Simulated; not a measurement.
System: LaTl, space group Pm-3m (No. 221).

Structure:
```cif
data_structure
_symmetry_space_group_name_H-M 'P 1'
_symmetry_Int_Tables_number 1
_cell_length_a 3.9724
_cell_length_b 3.9724
_cell_length_c 3.9724
_cell_angle_alpha 90.000
_cell_angle_beta 90.000
_cell_angle_gamma 90.000
_cell_volume 62.68
loop_
_atom_site_label
_atom_site_type_symbol
_atom_site_fract_x
_atom_site_fract_y
_atom_site_fract_z
_atom_site_occupancy
La1 La 0.00000 0.00000 0.00000 1
Tl1 Tl 0.50000 0.50000 0.50000 1
```

One of the inputs:
```
crystal:
  lattice:
    - [3.97237799, 0.0, 0.0]
    - [0.0, 3.97237799, 0.0]
    - [0.0, 0.0, 3.97237799]
  atoms:
    - { symbol: La, position: [0.0, 0.0, 0.0] }
    - { symbol: Tl, position: [0.5, 0.5, 0.5] }
kpoints:
  mp_grid: { grid: [9, 9, 9] }
  band_path:
    path:
      - [0.0, 0.0, 0.0]
      - [0.0, 0.5, 0.0]
      - [0.5, 0.5, 0.0]
      - [0.0, 0.0, 0.0]
      - [0.5, 0.5, 0.5]
      - [0.0, 0.5, 0.0]
      - [0.5, 0.5, 0.5]
      - [0.5, 0.5, 0.0]
    npoints: 8
scf:
  occupations: { method: fermi_dirac, width: 0.08 }
hamiltonian:
  xc: lda
  pseudopotentials: { kind: paw }
output:
  forces: true
  stress: true
  eigenvalues: true
  efg: { contact_densities: true }
  populations: true
  bader: true
  dos: { projected: true, de: 0.2, e_range: [-14, 8] }
```

Computed with an electronic-structure code: periodic Kohn-Sham DFT of a crystal at fixed atoms, scaled to the stated factor times the given cell; pressure positive in compression. Level: LDA, no spin-orbit coupling.

- method: frozen-core PAW
- relativity: scalar
- k mesh: 9×9×9
- occupations: Fermi–Dirac
- smearing width: 0.08 eV
- wave cutoff: 420 eV
- PAW set: soft_2

V(given) is 31.34 Å³/atom.

Predict the pressure against V/V(given). The V/V(given) takes the values 0.950, 0.975, 1.000, 1.025, 1.050.

The pressure falls from −1.174 GPa at V/V(given) 0.950 to −5.436 GPa at 1.050.

| V/V(given) | pressure (GPa) |
| --- | --- |
| 0.950 | −1.174 |
| 0.975 | −2.486 |
| 1.000 | −3.619 |
| 1.025 | −4.596 |
| 1.050 | −5.436 |

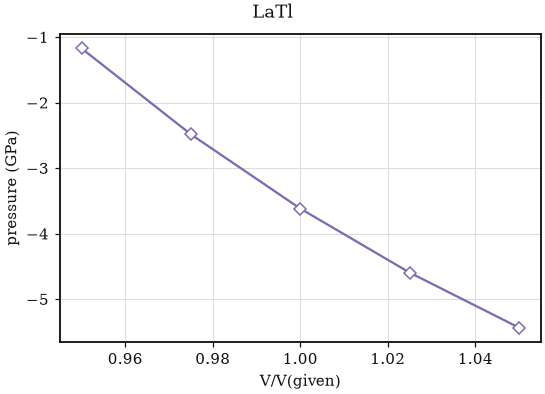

Note: PAW files made with PBE; no spin-orbit coupling on heavy atoms; the volumes run don't bracket the minimum of the energy, so any equilibrium value is extrapolated.

Timing: 5 timed runs behind this (inputs of 2 atoms) took 4.8 to 15 s of wall time each (median 5.1 s), on one thread (processor not recorded). The program was a development build.
